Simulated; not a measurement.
Geometry relaxation of Hf₈O₁₉ (part 3 of 4)

Continued. System: Hf₈O₁₉ (slab, 27 atoms in the cell). Method: DFT PBE+D3(BJ), scalar-relativistic, plane waves, PAW, no spin polarisation; cutoff 420 eV, 3×3×1 k-mesh, Gaussian smearing of 0.05 eV. The structure derives from an entry of the Crystallography Open Database. The input holds or restrains some coordinates. It belongs to a series of runs on one base structure; here: 1 O3 a cell, tilted, over a bridge O-Hf site.

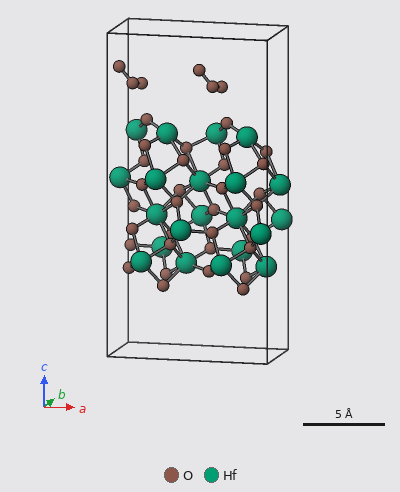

Fig. 1: The geometry at step 1 of the log (ball-and-stick view of the 2 × 1 repeat of the cell, with the vacuum cut short, seen slightly off an axis).

Output, continued
```
--- Per-component energies (eV) ---
  E_band       = -4326.958554
  E_kinetic    = 6673.777863
  E_local      = -697836.504236  (includes V_loc(G=0)·N_el)
  E_nonlocal   = -9030.525370
  E_hartree    = 344512.042478
  E_xc         = -3792.407987
  E_vxc        = -3905.173950  (∫ρ·V_xc dr)
  E_paw        = -58415.982331  (= ΣΔE_a)
  E_vpaw       = 10726.829332  (= ΣTr[D̂ρ^β])
  E_aug_tail   = 0.046289  (compensation charges beyond the density's cutoff)
  E_efield     = 0.005746  (sawtooth field / dipole correction)
  E_vefield    = 20.523374  (∫n·V_field dr)
  E_ewald      = 281308.373053
  E_disp       = -4.440604  (pairwise vdW)
  E_smearing   = -0.021220  (= −TS)
  E_closure    = -0.000000  (closes the sum)
  Σ components = -136585.636319   (vs F -136585.636319, Δ=0.00e0)
--- Forces (eV/Å), atoms counted from 1 ---
  atom   1  O     -0.22894382     0.23054480     1.37426084
  atom   2  O      1.46041220     0.19017134     0.86953578
  atom   3  O     -0.64299673     0.28643170     0.00311338
  atom   4  Hf    -1.21846154    -1.22296173    -0.82992840
  atom   5  Hf     0.49653690     0.25398156    -2.68391751
  atom   6  O     -0.28687401    -0.02413045     0.10910135
  atom   7  O      0.27118022     0.44438465     0.67417378
  atom   8  O      0.22296830    -0.27198479     1.01123269
  atom   9  O     -0.06806078     0.19630086     0.73918592
  atom  10  Hf     0.08247402     0.13488959    -0.85956652
  atom  11  Hf    -0.02855578    -0.12493917    -0.80556761
  atom  12  O     -0.06007760    -0.09911141     0.39462819
  atom  13  O     -0.00254081    -0.00250835    -0.00189673
  atom  14  O     -0.00396832     0.00468556     0.00205482
  atom  15  O     -0.00187220     0.00069321    -0.00072715
  atom  16  Hf     0.02133080    -0.00494383     0.01151411
  atom  17  Hf    -0.00758721     0.01501069    -0.00118284
  atom  18  O     -0.00401675    -0.00675786     0.00502919
  atom  19  O     -0.00141500     0.01107216    -0.00110346
  atom  20  O     -0.00996000    -0.00624229     0.00199522
  atom  21  O     -0.00368555     0.00351505     0.01157193
  atom  22  Hf    -0.00146023     0.01724956    -0.01237612
  atom  23  Hf     0.02439391    -0.03574510    -0.01373720
  atom  24  O      0.00843901     0.00297302     0.01657793
  atom  25  O     -0.00532418     0.00000020    -0.01128462
  atom  26  O      0.00061486     0.00138343    -0.00210212
  atom  27  O     -0.01247240     0.00582972    -0.00058169
  max |Σ_I F_I| component: 2.08e-4 eV/Å
--- Band table (eV; the first three rows and the last of 5) ---
  k-point 0: bands = ["-60.5286", "-60.4823", "-60.4527", "-60.3541", "-60.2215", "-60.1476", "-59.7464", "-59.2059", "-29.5401", "-29.4916", "-29.4432", "-29.3888", "-29.3262", "-29.2796", "-29.2354", "-29.2064", "-29.1950", "-29.1683", "-29.1281", "-29.0772", "-29.0672", "-29.0437", "-28.9889", "-28.9072", "-28.8749", "-28.8262", "-28.5922", "-28.4427", "-28.4042", "-28.0403", "-27.9486", "-27.9382", "-22.8044", "-17.8687", "-17.6887", "-17.2073", "-16.7479", "-16.6387", "-16.5532", "-16.4154",
      "-16.2647", "-16.1788", "-16.1233", "-15.9020", "-15.7052", "-15.6290", "-15.5200", "-14.9673", "-14.3810", "-14.2260", "-13.1018", "-10.4116", "-10.4086", "-10.4025", "-10.3905", "-10.3888", "-10.3801", "-10.3767", "-10.3559", "-10.3487", "-10.3446", "-10.3369", "-10.3328", "-10.3267", "-10.3224", "-10.3140", "-10.3128", "-10.3087", "-10.2992", "-10.2908", "-10.2835", "-10.2809", "-10.2288", "-10.2183", "-10.2134", "-10.2098", "-10.1967", "-10.1732", "-10.1548", "-10.1017",
      "-10.0959", "-10.0914", "-10.0845", "-10.0830", "-10.0682", "-10.0665", "-10.0206", "-10.0172", "-10.0096", "-10.0004", "-9.9937", "-9.9871", "-9.9842", "-9.6862", "-9.6770", "-9.6601", "-9.6389", "-9.6286", "-9.5687", "-9.5633", "-9.0847", "-9.0801", "-9.0768", "-9.0640", "-9.0596", "-9.0423", "-9.0339", "-6.6519", "-5.6692", "-5.1982", "-5.0878", "-4.7031", "-4.6047", "-4.3702", "-4.3027", "-4.1881", "-4.1089", "-4.0283", "-3.8642", "-3.4957",
      "-3.4441", "-3.3253", "-3.2140", "-3.0102", "-2.9618", "-2.8691", "-2.7338", "-2.6109", "-2.4841", "-2.3888", "-2.3048", "-2.1925", "-2.0646", "-2.0244", "-1.9762", "-1.9310", "-1.8103", "-1.7341", "-1.6505", "-1.5320", "-1.5080", "-1.3020", "-1.2650", "-1.2383", "-1.1855", "-0.9931", "-0.9042", "-0.8435", "-0.6623", "-0.6330", "-0.5746", "-0.4588", "-0.4075", "-0.3209", "-0.0769", "0.0575", "0.3267", "0.4721", "0.7734", "1.0505",
      "1.0673", "1.5367", "3.6584", "4.6466", "4.8742", "5.0119", "5.1963", "5.3932", "5.4209", "5.5606", "5.6645", "5.7769", "5.8954", "5.9310", "6.0695", "6.1790", "6.3802", "6.5447", "6.6689", "6.7247", "6.7948", "6.8921", "7.0117", "7.0988", "7.1063", "7.2139", "7.3635", "7.5183", "7.6971", "7.8444", "7.9777", "8.0030", "8.1129", "8.2219"]
  k-point 1: bands = ["-60.5282", "-60.4827", "-60.4526", "-60.3542", "-60.2213", "-60.1478", "-59.7463", "-59.2059", "-29.4977", "-29.4459", "-29.4163", "-29.3678", "-29.3285", "-29.2910", "-29.2736", "-29.2404", "-29.1980", "-29.1800", "-29.1456", "-29.0939", "-29.0410", "-29.0204", "-28.9872", "-28.9176", "-28.9072", "-28.8617", "-28.5881", "-28.4311", "-28.3893", "-28.0523", "-27.9718", "-27.9397", "-22.7961", "-17.7621", "-17.4802", "-17.0355", "-16.8066", "-16.6858", "-16.4939", "-16.4533",
      "-16.3242", "-16.2781", "-16.1360", "-16.0062", "-15.7541", "-15.6826", "-15.5057", "-14.9125", "-14.4909", "-14.3034", "-13.0559", "-10.4090", "-10.4078", "-10.4006", "-10.3939", "-10.3881", "-10.3800", "-10.3743", "-10.3560", "-10.3498", "-10.3441", "-10.3377", "-10.3350", "-10.3270", "-10.3201", "-10.3152", "-10.3110", "-10.3070", "-10.2992", "-10.2902", "-10.2843", "-10.2792", "-10.2298", "-10.2147", "-10.2121", "-10.2092", "-10.1992", "-10.1744", "-10.1579", "-10.0994",
      "-10.0950", "-10.0932", "-10.0870", "-10.0827", "-10.0679", "-10.0646", "-10.0210", "-10.0178", "-10.0109", "-10.0022", "-9.9950", "-9.9863", "-9.9825", "-9.6854", "-9.6766", "-9.6604", "-9.6388", "-9.6283", "-9.5700", "-9.5655", "-9.0835", "-9.0799", "-9.0781", "-9.0663", "-9.0584", "-9.0421", "-9.0333", "-6.7376", "-5.5266", "-4.9077", "-4.7989", "-4.6728", "-4.4774", "-4.3134", "-4.1629", "-4.0987", "-3.9152", "-3.8718", "-3.7578", "-3.6406",
      "-3.5698", "-3.4468", "-3.3212", "-3.1984", "-2.9772", "-2.8860", "-2.8005", "-2.6350", "-2.5442", "-2.4310", "-2.3866", "-2.2383", "-2.1696", "-2.0429", "-1.9218", "-1.8754", "-1.7680", "-1.6394", "-1.6063", "-1.5048", "-1.3630", "-1.3097", "-1.2052", "-1.1901", "-1.1585", "-1.0555", "-1.0120", "-0.9895", "-0.7967", "-0.7409", "-0.6449", "-0.6223", "-0.4775", "-0.3581", "-0.3026", "-0.0474", "0.2309", "0.4614", "0.6008", "0.9180",
      "0.9313", "1.2838", "3.9188", "4.9365", "5.0471", "5.0787", "5.3273", "5.3837", "5.4740", "5.5732", "5.7590", "5.8587", "5.9600", "6.0544", "6.1184", "6.2316", "6.3321", "6.4431", "6.6084", "6.6404", "6.8201", "6.8775", "7.0648", "7.1285", "7.1903", "7.4082", "7.4753", "7.7156", "7.7614", "7.9403", "8.0447", "8.0980", "8.1835", "8.3674"]
  k-point 2: bands = ["-60.5282", "-60.4825", "-60.4527", "-60.3542", "-60.2215", "-60.1477", "-59.7463", "-59.2059", "-29.4994", "-29.4694", "-29.4167", "-29.3726", "-29.3205", "-29.2892", "-29.2621", "-29.2487", "-29.1965", "-29.1724", "-29.1461", "-29.0973", "-29.0418", "-29.0169", "-28.9885", "-28.9159", "-28.8991", "-28.8665", "-28.5877", "-28.4319", "-28.3919", "-28.0512", "-27.9695", "-27.9382", "-22.7997", "-17.7397", "-17.5004", "-17.0313", "-16.6853", "-16.6062", "-16.5522", "-16.5070",
      "-16.3748", "-16.2261", "-16.0957", "-16.0210", "-15.7857", "-15.6769", "-15.5352", "-14.8667", "-14.5638", "-14.2427", "-13.1216", "-10.4111", "-10.4078", "-10.4001", "-10.3920", "-10.3871", "-10.3820", "-10.3751", "-10.3556", "-10.3478", "-10.3421", "-10.3377", "-10.3358", "-10.3266", "-10.3215", "-10.3166", "-10.3109", "-10.3079", "-10.2978", "-10.2931", "-10.2872", "-10.2757", "-10.2298", "-10.2194", "-10.2128", "-10.2093", "-10.1972", "-10.1716", "-10.1560", "-10.0997",
      "-10.0964", "-10.0917", "-10.0874", "-10.0836", "-10.0693", "-10.0631", "-10.0216", "-10.0169", "-10.0096", "-10.0039", "-9.9949", "-9.9879", "-9.9796", "-9.6858", "-9.6773", "-9.6593", "-9.6395", "-9.6272", "-9.5716", "-9.5641", "-9.0834", "-9.0796", "-9.0770", "-9.0689", "-9.0588", "-9.0415", "-9.0325", "-6.6415", "-5.6890", "-5.0555", "-4.9226", "-4.7505", "-4.5719", "-4.3981", "-4.2415", "-4.2026", "-4.0996", "-4.0039", "-3.8128", "-3.7086",
      "-3.5407", "-3.3925", "-3.3038", "-3.1041", "-2.9926", "-2.9025", "-2.7427", "-2.6711", "-2.5154", "-2.3406", "-2.2630", "-2.1774", "-2.0957", "-2.0118", "-1.9031", "-1.7840", "-1.7440", "-1.6495", "-1.5297", "-1.4349", "-1.3578", "-1.2809", "-1.2401", "-1.2228", "-1.1140", "-1.0354", "-0.9802", "-0.9000", "-0.7951", "-0.6315", "-0.5876", "-0.5477", "-0.4119", "-0.3589", "-0.1211", "-0.0106", "0.2853", "0.5406", "0.7393", "1.0402",
      "1.0568", "1.4756", "3.6897", "4.4106", "4.7282", "4.8660", "5.0977", "5.2934", "5.3981", "5.5966", "5.7104", "5.7774", "5.8972", "6.0394", "6.1492", "6.2728", "6.3424", "6.4146", "6.5616", "6.7377", "6.8592", "7.0074", "7.2161", "7.2771", "7.3105", "7.4689", "7.6079", "7.7297", "7.8383", "7.9280", "8.0357", "8.1922", "8.3041", "8.4104"]
  k-point 4: bands = ["-60.5280", "-60.4827", "-60.4527", "-60.3543", "-60.2214", "-60.1478", "-59.7463", "-59.2059", "-29.5389", "-29.4926", "-29.4372", "-29.3937", "-29.3158", "-29.2911", "-29.2309", "-29.2147", "-29.1961", "-29.1676", "-29.1296", "-29.0948", "-29.0842", "-29.0129", "-28.9774", "-28.9219", "-28.8886", "-28.8321", "-28.5919", "-28.4420", "-28.3938", "-28.0393", "-27.9652", "-27.9335", "-22.7936", "-17.7682", "-17.3705", "-17.0584", "-16.8962", "-16.6862", "-16.5781", "-16.4026",
      "-16.3105", "-16.2310", "-16.1381", "-16.0192", "-15.7728", "-15.6723", "-15.5299", "-14.7712", "-14.5845", "-14.3014", "-13.0640", "-10.4099", "-10.4074", "-10.3997", "-10.3932", "-10.3867", "-10.3789", "-10.3751", "-10.3560", "-10.3494", "-10.3449", "-10.3394", "-10.3327", "-10.3281", "-10.3270", "-10.3162", "-10.3119", "-10.3084", "-10.2981", "-10.2906", "-10.2849", "-10.2765", "-10.2272", "-10.2190", "-10.2129", "-10.2089", "-10.2018", "-10.1784", "-10.1593", "-10.0987",
      "-10.0962", "-10.0921", "-10.0848", "-10.0840", "-10.0678", "-10.0639", "-10.0214", "-10.0173", "-10.0109", "-10.0040", "-9.9973", "-9.9915", "-9.9838", "-9.6849", "-9.6771", "-9.6608", "-9.6390", "-9.6279", "-9.5708", "-9.5660", "-9.0837", "-9.0801", "-9.0784", "-9.0699", "-9.0613", "-9.0421", "-9.0321", "-6.7220", "-5.5178", "-4.8658", "-4.7475", "-4.5043", "-4.3272", "-4.2197", "-4.1660", "-4.0553", "-3.9415", "-3.8554", "-3.7430", "-3.6797",
      "-3.4784", "-3.4250", "-3.3778", "-3.1613", "-2.9623", "-2.8466", "-2.7020", "-2.5556", "-2.4930", "-2.4118", "-2.2882", "-2.2342", "-2.0831", "-2.0018", "-1.8955", "-1.8170", "-1.7794", "-1.7188", "-1.6616", "-1.5636", "-1.4564", "-1.3995", "-1.3638", "-1.2272", "-1.1949", "-1.0973", "-1.0594", "-0.9886", "-0.9182", "-0.8640", "-0.7989", "-0.6494", "-0.5656", "-0.4186", "-0.2162", "0.0031", "0.1785", "0.3674", "0.5657", "0.9206",
      "0.9594", "1.0524", "3.8432", "4.5820", "4.7519", "4.8656", "5.0488", "5.3188", "5.4460", "5.5349", "5.6833", "5.7732", "5.8874", "6.0704", "6.1299", "6.2183", "6.3150", "6.4622", "6.6273", "6.7273", "6.7716", "6.9565", "7.0621", "7.1583", "7.2883", "7.3797", "7.5998", "7.7238", "7.8344", "7.9925", "8.1676", "8.1986", "8.3878", "8.6335"]
--- Relaxed structure (42 steps of the walk, 40 accepted, 0 SCFs on fresh bases) ---
  F+E_penalty+E_count = -136585.63631895 eV   max|allowed force component| = 3.575e-2 eV/Å
  atoms:
    - { symbol: O, position: [0.634792214, 0.2419181659, 0.2756063375] }
    - { symbol: O, position: [0.5361300047, 0.7580818341, 0.2831179084] }
    - { symbol: O, position: [0.1832406024, 0.3358219386, 0.3078692271] }
    - { symbol: Hf, position: [0.8445046142, 0.5424419734, 0.316897177] }
    - { symbol: Hf, position: [0.41187871379999996, 0.0424419734, 0.331964664] }
    - { symbol: O, position: [0.0731427257, 0.8358219386, 0.3409926139] }
    - { symbol: O, position: [0.7202533234, 0.2580818341, 0.3657439326] }
    - { symbol: O, position: [0.6215911141, 0.7419181659, 0.3732555036] }
    - { symbol: O, position: [0.2687017118, 0.1641780614, 0.3980068223] }
    - { symbol: Hf, position: [0.9299657236, 0.9575580266, 0.4070347722] }
    - { symbol: Hf, position: [0.4973398231999999, 0.45755802660000006, 0.4221022592] }
    - { symbol: O, position: [0.15860383509999998, 0.6641780614, 0.4311302091] }
    - { symbol: O, position: [0.8043877277202256, 0.24279229786798193, 0.45655855861122735] }
    - { symbol: O, position: [0.7076957641925746, 0.7587773434753426, 0.46571779049733997] }
    - { symbol: O, position: [0.3508955796001559, 0.3328594015411345, 0.48853413869842993] }
    - { symbol: Hf, position: [0.01658163261124015, 0.5411996271021923, 0.4970774185961772] }
    - { symbol: Hf, position: [0.586270586417952, 0.04838047669207484, 0.5123682473218262] }
    - { symbol: O, position: [0.24554681026551448, 0.8328287516296219, 0.5227431700231295] }
    - { symbol: O, position: [0.8790611700011094, 0.2690905718298749, 0.5459962896029494] }
    - { symbol: O, position: [0.7904230456897159, 0.7551805874606053, 0.558462061091149] }
    - { symbol: O, position: [0.4203240376587936, 0.178547508938946, 0.5789024172861632] }
    - { symbol: Hf, position: [0.11693436219250114, 0.946728229475597, 0.5884214878846261] }
    - { symbol: Hf, position: [0.6414068223208046, 0.4720082904638956, 0.6011460292908298] }
    - { symbol: O, position: [0.32739448470493987, 0.6749685730277273, 0.6155542949089509] }
    - { symbol: O, position: [-0.12445567192480132, 0.1613354375593865, 0.6364729446232762] }
    - { symbol: O, position: [-0.021675961956327556, 0.34367356161176454, 0.6708140681114045] }
    - { symbol: O, position: [-0.15992562290080747, 0.5691976805285042, 0.6613390695012786] }
```

Trajectory as extended XYZ (Å, eV, eV/Å), 8 of the 42 frames kept, from step=1 to step=42
```
27
Lattice="5.1261 0.0000 0.0000 0.0000 5.2022 0.0000 0.0000 0.0000 29.0269" Properties=species:S:1:pos:R:3:forces:R:3 step=1 energy=-136578.87273
O     3.2540    1.2585    8.0000   -0.0963   0.3343   1.7975
O     2.7483    3.9437    8.2180    1.5501   0.2572   1.2963
O     0.9393    1.7470    8.9365   -0.8130   0.2158   0.4542
Hf    4.3290    2.8219    9.1985   -1.1716  -1.7198  -2.0597
Hf    2.1113    0.2208    9.6359    0.4906   0.6232  -4.4054
O     0.3749    4.3481    9.8980   -0.4394   0.2098   1.0337
O     3.6921    1.3426   10.6164    0.2921   0.3064   1.7777
O     3.1863    3.8596   10.8345    0.2142  -0.4690   2.0177
O     1.3774    0.8541   11.5529   -0.1048   0.4493   1.6345
Hf    4.7671    4.9814   11.8150    0.0809   0.3817  -2.5331
Hf    2.5494    2.3803   12.2523    0.0786  -0.2833  -2.0653
O     0.8130    3.4552   12.5144   -0.0734  -0.3169   1.0357
O     4.1313    1.2801   13.3097   -0.0043   0.0044   0.0190
O     3.6228    3.9618   13.5552   -0.0016   0.0083   0.0262
O     1.7897    1.7276   14.2186    0.0061  -0.0008   0.0157
Hf    0.0899    2.8160   14.3978    0.0279   0.0244  -0.0250
Hf    3.0267    0.2706   14.8707   -0.0405  -0.0253  -0.0233
O     1.2587    4.3439   15.2192    0.0033   0.0228  -0.0616
O     4.5026    1.4301   15.9289    0.0249  -0.0202   0.0276
O     4.0318    3.9738   16.2293   -0.0322  -0.0139   0.0270
O     2.1652    0.9404   16.8488    0.0661   0.0492  -0.0270
Hf    0.5877    4.9601   17.0431    0.2419  -0.1926   0.3497
Hf    3.1749    2.5251   17.3618   -0.2998   0.1186   0.2289
O     1.6042    3.5697   17.9852    0.4759  -0.4754  -1.8315
O     0.0589    2.7354   21.4049    0.7146   0.7657  -1.2031
O     0.8265    3.0788   20.3360   -0.9176  -2.8250   1.4117
O     1.0960    4.2649   20.1252   -0.2717   2.5670   1.0783
```

Cost: the PBE+D3(BJ) relaxation behind this (27 atoms in its input) took 18 min of wall time on 4 threads of Intel Xeon 6975P-C (Granite Rapids), with a peak memory of 3.2 GiB. Launch command: `dft run input.yaml --threads 4 --pin off --max-ram 10240MiB --backend cpu --events-out ev --progress --plain --runs-dir out`. The host was shared, and the program was a development build.
